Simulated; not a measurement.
# TlCl: the dielectric function

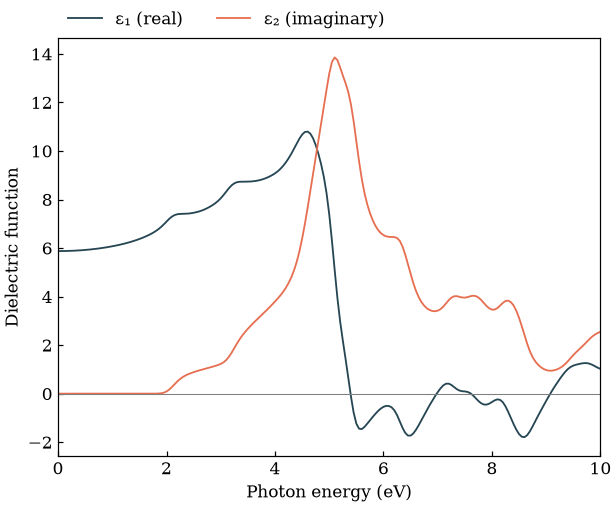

TlCl, cubic, space group Pm3̄m (No. 221), with a = 3.834 Å. The response was computed with PBE, for independent particles, on a mesh of 10 × 10 × 10 k-points, with Gaussian lines of 0.25 eV full width.

With the ions held still, the dielectric constant at zero frequency is 5.87; its root, 2.42, is the refractive index between the lattice vibrations and the gap. ε₂ is largest at 5.1 eV, where it reaches 13.9. ε₁ first turns negative at 5.4 eV. The smallest vertical gap on the mesh is 2.07 eV.

Small bumps, above all near the onset, can be left over from the k-mesh. Excitons are missing, so measured absorption is stronger near its onset. Local fields are left out too. PBE as a rule gives too small a gap, while the missing spin–orbit coupling, sizeable for Tl, as a rule widens it.

Cost of the run (SCF and optical response, PBE, TlCl, 2 atoms, k-mesh 6×6×6, cutoff 420 eV, dense mesh 10×10×10): 4.9 s of wall time on 4 threads of Arm Neoverse V2, shared host.
